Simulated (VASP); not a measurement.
# LaMnO3: magnetic orders, part 3 of 3

Aim: compare collinear orders of LaMnO3. The start is a cell from a database of measured crystal structures.

VASP 6.6.1, plane waves and PAW; the level of theory is named at each step.

Still holding for the runs below: The magnetic state follows from one typed start and may not be the lowest.

So far, largest spin moment in the PAW sphere (μB): step 2 (magnetic order, 10 atoms, start order ferro, PBE, DFT+U, from parallel moments) 3.91; step 3 (magnetic order, 20 atoms, start order antiferro q=(0,0,1/2)) 3.84.

**4. Magnetic order, 10 atoms, start order antiferro**

Level of this step: PBE, DFT+U (Mn d 4 eV), spin-polarised, from moments of both signs; plane waves and PAW (La, Mn_pv, O) (VASP).

System of this step: LaMnO3. It takes space group R-3c (No. 167, trigonal). Conventional cell: a = 5.501 Å, b = 5.501 Å, c = 13.276 Å, α = 90.00°, β = 90.00°, γ = 120.00°. La has 12 O at 2.44 to 3.06 Å nearest. Nearest to Mn lie 6 O at 1.96 Å. Nearest to O lie 2 Mn at 1.96 Å and 4 La at 2.44 to 3.06 Å. Farther neighbours and most contacts between anions are not listed.

Input file INCAR:

```
SYSTEM = LaMnO3
PREC = Normal
ENCUT = 480
EDIFF = 1E-06
NELM = 150
ISMEAR = -1
SIGMA = 0.05
LREAL = .FALSE.
ALGO = Normal
GGA = PE
NBANDS = 52
ISPIN = 2
MAGMOM = 0 0 4.5 -4.5 0 0 0 0 0 0
LDAU = .TRUE.
LDAUTYPE = 2
LDAUL = -1 2 -1
LDAUU = 0 4 0
LDAUJ = 0 0 0
LDAUPRINT = 1
LASPH = .TRUE.
LMAXMIX = 6
AMIX = 0.2
BMIX = 1E-04
AMIX_MAG = 0.8
BMIX_MAG = 1E-04
LORBIT = 11
LWAVE = .FALSE.
LCHARG = .FALSE.
KPAR = 4
```

Input file POSCAR:

```
LaMnO3
1.0
    2.7504000000      1.5879441804      4.4253333333
   -2.7504000000      1.5879441804      4.4253333333
    0.0000000000     -3.1758883608      4.4253333333
La Mn O
2 2 6
Direct
    0.7500000000      0.7500000000      0.7500000000
    0.2500000000      0.2500000000      0.2500000000
    0.0000000000      0.0000000000      0.0000000000
    0.5000000000      0.5000000000      0.5000000000
    0.8067000000      0.6933000000      0.2500000000
    0.2500000000      0.8067000000      0.6933000000
    0.6933000000      0.2500000000      0.8067000000
    0.1933000000      0.3067000000      0.7500000000
    0.7500000000      0.1933000000      0.3067000000
    0.3067000000      0.7500000000      0.1933000000
```

Input file KPOINTS:

```
Automatic mesh
0
Gamma
8 8 8
0 0 0
```

PAW data sets: La, Mn_pv and O (PBE family, release 64).

On the command line:

```console
$ mpirun -np 4 vasp_std
```

The program printed:

```text
[... set-up lines as in an earlier step ...]
 entering main loop
       N       E                     dE             d eps       ncg     rms          rms(c)
DAV:   1     0.108318897084E+04    0.10832E+04   -0.36822E+04 16660   0.244E+03
DAV:   2     0.222438314285E+03   -0.86075E+03   -0.80428E+03 14536   0.532E+02
DAV:   3    -0.418280281831E+02   -0.26427E+03   -0.25368E+03 19292   0.244E+02
DAV:   4    -0.876842050102E+02   -0.45856E+02   -0.44528E+02 23684   0.103E+02
[...]
DAV:  16    -0.784650911063E+02   -0.28860E-05   -0.24739E-05 20824   0.295E-02    0.157E-02
DAV:  17    -0.784650884633E+02    0.26431E-05   -0.12819E-05 21360   0.268E-02    0.374E-03
DAV:  18    -0.784650883445E+02    0.11875E-06   -0.98594E-07 11448   0.818E-03
   1 F= -.78465088E+02 E0= -.78440950E+02  d E =-.482773E-01  mag=    -0.0000
```

Elapsed: 1.7 min, on 4 MPI ranks of Intel Xeon 6975P-C (Granite Rapids), shared host; peak memory 2.3 GiB; 6.9 min of CPU time.

From OUTCAR (step 4):

```text
  Total        8.0671500      8.0671500      7.5893155     -0.0000000      0.0000000      0.0000000
  in kB      111.4557260    111.4557260    104.8539651     -0.0000000      0.0000000      0.0000000
  external PRESSURE =     109.2551390 kB  Pullay stress =       0.0000000 kB

 POSITION                                       TOTAL-FORCE (eV/Angst)
 -----------------------------------------------------------------------------------
      0.00000      0.00000      9.95700         0.000000      0.000000     -0.000000
      0.00000      0.00000      3.31900         0.000000      0.000000     -0.000000
      0.00000      0.00000      0.00000         0.000000      0.000000     -0.000000
      0.00000      0.00000      6.63800         0.000000      0.000000     -0.000000
      0.31190      1.58794      7.74433         0.284069      0.000000      0.000000
     -1.53115     -0.52386      7.74433        -0.142034      0.246011     -0.000000
      1.21925     -1.06408      7.74433        -0.142034     -0.246011     -0.000000
     -0.31190     -1.58794      5.53167        -0.284069      0.000000      0.000000
      1.53115      0.52386      5.53167         0.142034     -0.246011     -0.000000
     -1.21925      1.06408      5.53167         0.142034      0.246011     -0.000000
 -----------------------------------------------------------------------------------
    total drift:                               -0.000000      0.000000      0.000000

  FREE ENERGIE OF THE ION-ELECTRON SYSTEM (eV)
  ---------------------------------------------------
  free  energy   TOTEN  =       -78.4650883445 eV

  energy  without entropy=      -78.4168110600  energy(sigma->0) =      -78.44094970

 magnetization (x)
# of ion       s       p       d       f       tot
--------------------------------------------------
    1        0.000   0.000   0.000   0.000   0.000
    2        0.000   0.000   0.000   0.000   0.000
    3        0.013   0.036   3.657   0.000   3.706
    4       -0.013  -0.036  -3.657   0.000  -3.706
    5        0.000   0.000   0.000   0.000   0.000
    6        0.000   0.000   0.000   0.000   0.000
    7        0.000   0.000   0.000   0.000   0.000
    8        0.000   0.000   0.000   0.000   0.000
    9        0.000   0.000   0.000   0.000   0.000
   10        0.000   0.000   0.000   0.000   0.000
--------------------------------------------------
tot          0.000   0.000   0.000   0.000   0.000

[... 2 parts as in an earlier step ...]

[... 1 further part left out ...]
[key lines of the parts left out:]
E-fermi :   9.2344
```

Spin moment in the PAW sphere by atom:

| atom | spin moment in the PAW sphere (μB) |
| --- | --- |
| La1 | 0.00 |
| La2 | 0.00 |
| Mn3 | 3.71 |
| Mn4 | -3.71 |
| O5 | 0.00 |
| O6 | 0.00 |
| O7 | 0.00 |
| O8 | 0.00 |
| O9 | 0.00 |
| O10 | 0.00 |

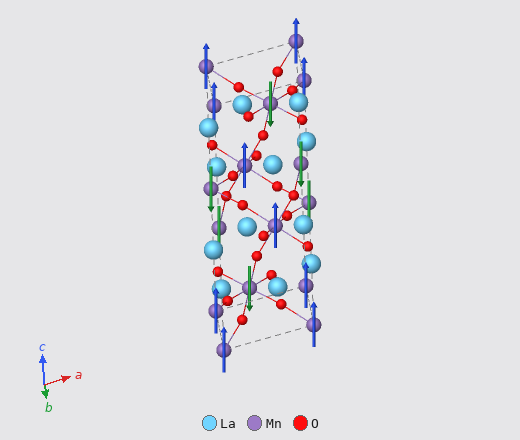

Spin moment in the PAW sphere as arrows, the longest 3.71 μB. Up and down stand for the sign. Arrows give size and sign along the axis of quantisation, drawn up and down the page. The two directions have two colours. Bonds to atoms that aren't drawn are left out. Some periodic images of atoms are drawn too.

The largest moment at the end is 3.71 μB, and the moments of the cell sum to 0.00 μB.

**5. Magnetic order, 20 atoms, start order antiferro q=(1/2,1/2,1/2)**

System of this step: LaMnO3. The structure is trigonal, space group R-3c (No. 167). The conventional cell has a = 5.501 Å, b = 5.501 Å, c = 13.276 Å, α = 90.00°, β = 90.00°, γ = 120.00°. Nearest to La lie 12 O at 2.44 to 3.06 Å. Mn has 6 O at 1.96 Å nearest. Nearest to O lie 2 Mn at 1.96 Å and 4 La at 2.44 to 3.06 Å. Farther neighbours and most contacts between anions are not listed.

INCAR: that of step 4 with these lines changed.

```diff
@@ -7,8 +7,8 @@
 SIGMA = 0.05
-LREAL = .FALSE.
+LREAL = Auto
 ALGO = Normal
 GGA = PE
-NBANDS = 52
+NBANDS = 104
 ISPIN = 2
-MAGMOM = 0 0 4.5 -4.5 0 0 0 0 0 0
+MAGMOM = 0 0 0 0 4.5 -4.5 4.5 -4.5 0 0 0 0 0 0 0 0 0 0 0 0
 LDAU = .TRUE.
```

Input file POSCAR:

```
LaMnO3
1.0
    5.5008000000      3.1758883608      8.8506666666
    0.0000000000      3.1758883608      8.8506666666
    2.7504000000     -1.5879441804      8.8506666666
La Mn O
4 4 12
Direct
    0.6250000000      0.7500000000      0.7500000000
    0.1250000000      0.7500000000      0.7500000000
    0.8750000000      0.2500000000      0.2500000000
    0.3750000000      0.2500000000      0.2500000000
    0.0000000000      0.0000000000      0.0000000000
    0.5000000000      0.0000000000      0.0000000000
    0.7500000000      0.5000000000      0.5000000000
    0.2500000000      0.5000000000      0.5000000000
    0.9317000000      0.6933000000      0.2500000000
    0.4317000000      0.6933000000      0.2500000000
    0.3750000000      0.8067000000      0.6933000000
    0.8750000000      0.8067000000      0.6933000000
    0.8183000000      0.2500000000      0.8067000000
    0.3183000000      0.2500000000      0.8067000000
    0.5683000000      0.3067000000      0.7500000000
    0.0683000000      0.3067000000      0.7500000000
    0.1250000000      0.1933000000      0.3067000000
    0.6250000000      0.1933000000      0.3067000000
    0.6817000000      0.7500000000      0.1933000000
    0.1817000000      0.7500000000      0.1933000000
```

Input file KPOINTS:

```
Automatic mesh
0
Gamma
4 8 8
0 0 0
```

On the command line:

```console
$ mpirun -np 4 vasp_std
```

The program printed:

```text
[banner, memory and clock lines left out]
running    4 mpi-ranks, on    1 nodes
[...]
LDA part: xc-table for (Slater+PW92), standard interpolation
 POSCAR, INCAR and KPOINTS ok, starting setup
[...]
entering main loop
       N       E                     dE             d eps       ncg     rms          rms(c)
DAV:   1     0.261148504053E+04    0.26115E+04   -0.66607E+04 17552   0.245E+03
DAV:   2     0.722362969419E+03   -0.18891E+04   -0.17619E+04 16288   0.668E+02
DAV:   3     0.674497272141E+02   -0.65491E+03   -0.61115E+03 17688   0.302E+02
DAV:   4    -0.146469458779E+03   -0.21392E+03   -0.20379E+03 24504   0.144E+02
[...]
DAV:  19    -0.158565682925E+03    0.23145E-04   -0.16407E-04 25432   0.666E-02    0.284E-02
DAV:  20    -0.158565679570E+03    0.33552E-05   -0.57968E-05 25576   0.301E-02    0.276E-02
DAV:  21    -0.158565680387E+03   -0.81685E-06   -0.77881E-06 18552   0.151E-02
   1 F= -.15856568E+03 E0= -.15856258E+03  d E =-.620264E-02  mag=    -0.0000
```

It took 18 min on 4 MPI ranks; peak memory 4.6 GiB; 72 min of CPU time.

OUTCAR, selected parts (step 5):

```text
  Total       16.4105803     16.4105803     15.2532623      0.0000000     -0.0000000      0.0000000
  in kB      113.3642696    113.3642696    105.3695186      0.0000000     -0.0000000      0.0000000
  external PRESSURE =     110.6993526 kB  Pullay stress =       0.0000000 kB

 POSITION                                       TOTAL-FORCE (eV/Angst)
 -----------------------------------------------------------------------------------
      5.50080      3.17589     18.80767         0.000000     -0.000000      0.000000
      2.75040      1.58794     14.38233         0.000000     -0.000000      0.000000
      5.50080      3.17589     12.16967         0.000000     -0.000000      0.000000
      2.75040      1.58794      7.74433         0.000000     -0.000000      0.000000
      0.00000      0.00000      0.00000         0.000000     -0.000000     -0.012397
      2.75040      1.58794      4.42533         0.000000     -0.000000     -0.012397
      5.50080      3.17589     15.48867         0.000000     -0.000000      0.012397
      2.75040      1.58794     11.06333         0.000000     -0.000000      0.012397
      5.81270      4.76383     16.59500         0.040565     -0.000000     -0.000000
      3.06230      3.17589     12.16967         0.040565     -0.000000     -0.000000
      3.96965      2.65203     16.59500        -0.020282      0.035130      0.000000
      6.72005      4.23997     21.02033        -0.020282      0.035130      0.000000
      6.72005      2.11181     16.59500        -0.020282     -0.035130      0.000000
      3.96965      0.52386     12.16967        -0.020282     -0.035130      0.000000
[...]
-----------------------------------------------------------------------------------
    total drift:                               -0.000001      0.000002     -0.000000

  FREE ENERGIE OF THE ION-ELECTRON SYSTEM (eV)
  ---------------------------------------------------
  free  energy   TOTEN  =      -158.5656803867 eV

  energy  without entropy=     -158.5594777438  energy(sigma->0) =     -158.56257907

 magnetization (x)
# of ion       s       p       d       f       tot
--------------------------------------------------
    1        0.000   0.000   0.000   0.000   0.000
    2        0.000   0.000   0.000   0.000   0.000
    3       -0.001  -0.000  -0.010  -0.004  -0.015
    4        0.001   0.000   0.010   0.004   0.015
    5        0.019   0.032   3.791   0.000   3.842
    6       -0.019  -0.032  -3.791   0.000  -3.842
    7        0.019   0.032   3.791   0.000   3.842
    8       -0.019  -0.032  -3.791   0.000  -3.842
    9        0.007  -0.056   0.000   0.000  -0.049
   10       -0.007   0.056   0.000   0.000   0.049
   11        0.007  -0.056   0.000   0.000  -0.049
   12       -0.007   0.056   0.000   0.000   0.049
   13        0.007  -0.056   0.000   0.000  -0.049
[...]
--------------------------------------------------
tot          0.000   0.000   0.000   0.000   0.000

[... 3 further parts left out ...]
[key lines of the parts left out:]
E-fermi :   9.1155
```

Spin moment in the PAW sphere by atom:

| atom | spin moment in the PAW sphere (μB) |
| --- | --- |
| La1 | 0.00 |
| La2 | 0.00 |
| La3 | -0.01 |
| La4 | 0.01 |
| Mn5 | 3.84 |
| Mn6 | -3.84 |
| Mn7 | 3.84 |
| Mn8 | -3.84 |
| O9 | -0.05 |
| O10 | 0.05 |
| O11 | -0.05 |
| O12 | 0.05 |
| O13 | -0.05 |
| O14 | 0.05 |
| O15 | 0.00 |
| O16 | 0.00 |
| O17 | 0.00 |
| O18 | 0.00 |
| O19 | 0.00 |
| O20 | 0.00 |

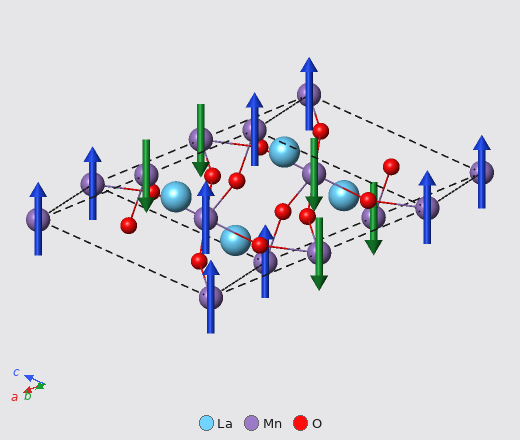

Spin moment in the PAW sphere as arrows, the longest 3.84 μB. Up and down stand for the sign. Arrows give size and sign along the axis of quantisation, drawn up and down the page. The two directions have two colours. Bonds to atoms that aren't drawn are left out. Some periodic images of atoms are drawn too.

The largest moment at the end is 3.84 μB, and the moments of the cell sum to 0.00 μB.

**6. Magnetic order, 20 atoms, start order antiferro q=(0,1/2,1/2)**

INCAR: that of step 5 with these lines changed.

```diff
@@ -12,3 +12,3 @@
 ISPIN = 2
-MAGMOM = 0 0 0 0 4.5 -4.5 4.5 -4.5 0 0 0 0 0 0 0 0 0 0 0 0
+MAGMOM = 0 0 0 0 4.5 -4.5 -4.5 4.5 0 0 0 0 0 0 0 0 0 0 0 0
 LDAU = .TRUE.
```

Input file POSCAR:

```
LaMnO3
1.0
    2.7504000000      1.5879441804      4.4253333333
   -5.5008000000      3.1758883608      8.8506666666
   -2.7504000000     -1.5879441804      8.8506666666
La Mn O
4 4 12
Direct
    0.7500000000      0.0000000000      0.7500000000
    0.7500000000      0.5000000000      0.7500000000
    0.2500000000      0.0000000000      0.2500000000
    0.2500000000      0.5000000000      0.2500000000
    0.0000000000      0.0000000000      0.0000000000
    0.0000000000      0.5000000000      0.0000000000
    0.5000000000      0.0000000000      0.5000000000
    0.5000000000      0.5000000000      0.5000000000
    0.8067000000      0.2216500000      0.2500000000
    0.8067000000      0.7216500000      0.2500000000
    0.2500000000      0.0567000000      0.6933000000
    0.2500000000      0.5567000000      0.6933000000
    0.6933000000      0.7216500000      0.8067000000
    0.6933000000      0.2216500000      0.8067000000
    0.1933000000      0.7783500000      0.7500000000
    0.1933000000      0.2783500000      0.7500000000
    0.7500000000      0.9433000000      0.3067000000
    0.7500000000      0.4433000000      0.3067000000
    0.3067000000      0.2783500000      0.1933000000
    0.3067000000      0.7783500000      0.1933000000
```

Input file KPOINTS:

```
Automatic mesh
0
Gamma
8 4 8
0 0 0
```

On the command line:

```console
$ mpirun -np 4 vasp_std
```

The program printed:

```text
[banner, memory and clock lines left out]
running    4 mpi-ranks, on    1 nodes
[...]
LDA part: xc-table for (Slater+PW92), standard interpolation
|                                                                             |
|           W    W    AA    RRRRR   N    N  II  N    N   GGGG   !!!           |
|           W    W   A  A   R    R  NN   N  II  NN   N  G    G  !!!           |
|           W    W  A    A  R    R  N N  N  II  N N  N  G       !!!           |
|           W WW W  AAAAAA  RRRRR   N  N N  II  N  N N  G  GGG   !            |
|           WW  WW  A    A  R   R   N   NN  II  N   NN  G    G                |
|           W    W  A    A  R    R  N    N  II  N    N   GGGG   !!!           |
|                                                                             |
|     Your reciprocal lattice and k-lattice belong to different lattice       |
|     classes:                                                                |
|                                                                             |
|        The reciprocal lattice is simple monoclinic,                         |
|        whereas your k-lattice is rhombohedral (trigonal).                   |
|                                                                             |
|     Results are often still useful ...                                      |
|                                                                             |

 POSCAR, INCAR and KPOINTS ok, starting setup
[...]
entering main loop
       N       E                     dE             d eps       ncg     rms          rms(c)
DAV:   1     0.260665507918E+04    0.26067E+04   -0.66672E+04 43464   0.245E+03
DAV:   2     0.719140266528E+03   -0.18875E+04   -0.17596E+04 40152   0.667E+02
DAV:   3     0.657994793879E+02   -0.65334E+03   -0.60937E+03 43864   0.302E+02
DAV:   4    -0.146967838004E+03   -0.21277E+03   -0.20264E+03 60136   0.144E+02
[...]
DAV:  22    -0.158601444246E+03   -0.58602E-04   -0.34866E-03 59000   0.152E-01    0.452E-02
DAV:  23    -0.158601504989E+03   -0.60743E-04   -0.41745E-04 56968   0.668E-02    0.422E-02
DAV:  24    -0.158601493842E+03    0.11146E-04   -0.14819E-04 56360   0.512E-02    0.275E-02
 hard stop encountered!  aborting job ...
|                                                                             |
|           W    W    AA    RRRRR   N    N  II  N    N   GGGG   !!!           |
|           W    W   A  A   R    R  NN   N  II  NN   N  G    G  !!!           |
|           W    W  A    A  R    R  N N  N  II  N N  N  G       !!!           |
|           W WW W  AAAAAA  RRRRR   N  N N  II  N  N N  G  GGG   !            |
|           WW  WW  A    A  R   R   N   NN  II  N   NN  G    G                |
|           W    W  A    A  R    R  N    N  II  N    N   GGGG   !!!           |
|                                                                             |
|     The electronic self-consistency was not achieved in the given           |
|     number of steps (NELM). The forces and other quantities evaluated       |
|     might not be reliable so examine the results carefully. If you find     |
|     spurious results, we suggest increasing NELM, if you were close to      |
|     convergence or switching to a different ALGO or adjusting the           |
|     density mixing parameters otherwise.                                    |
|                                                                             |

 soft stop encountered!  aborting job ...
```

Wall time 26 min (4 MPI ranks).

The run was stopped at its time limit, and its numbers are not used.

**7. Summary**

This step: collinear magnetic orders, PBE, DFT+U (Mn d 4 eV); plane waves and PAW (VASP 6.6.1).

Derived from the runs above.

Numbers from this step:

```yaml
mean_moment_in_the_lowest_run: 3.908 μB
```

Orders, by row:

| order | signs | energy above the lowest (meV/magnetic atom) | total moment (μB) | mean moment on carriers (μB) | gap on the mesh (eV) | signs at the end, of the atoms given a moment |
| --- | --- | --- | --- | --- | --- | --- |
| ferro | ++ | 0 | 8 | 3.908 | 0 | ++ |
| antiferro q=(0,0,1/2) | +-+- | 135.7 | 0 | 3.841 | 0.187 | +-+- |
| antiferro | +- | 553.5 | 0 | 3.706 | 0 | +- |
| antiferro q=(1/2,1/2,1/2) | +-+- | 133.3 | 0 | 3.842 | 0.2142 | +-+- |

**8. Summary of results**

| Property | Result |
| --- | --- |
| lowest order | fm |
| mean moment in the lowest run | 3.91 μB |

The lowest run started as ferro and holds 3.91 μB on average over the atoms that were given a moment; the next state, from antiferro q=(1/2,1/2,1/2), lies 133.3 meV a magnetic atom higher. It ends with the signs ++ and a net moment of 8.00 μB a cell: all moments parallel. The cell was not relaxed for each state; their pressures run from 10.9 to 11.5 GPa, which can move the order. Only these collinear orders were tried, and their comparison leaves spin-orbit coupling out.

[Lines on the potential files, build, host, timing and source positions are cut from VASP's logs without a mark.]

[Logs are printed without paths, hosts, clocks, repeated set-up lines and the standing remarks that a program may print on its own settings, such as how far it seeks lower states.]

[Hosts, paths, dates, database ids (printed as entryN), source tags and the programs' standing remarks are cut or masked in the printed files.]

[Runs that stopped without an error message from VASP are left out.]

[In band tables of VASP the shares of atoms and orbitals are scaled to a sum of 1 inside the atoms' spheres.]
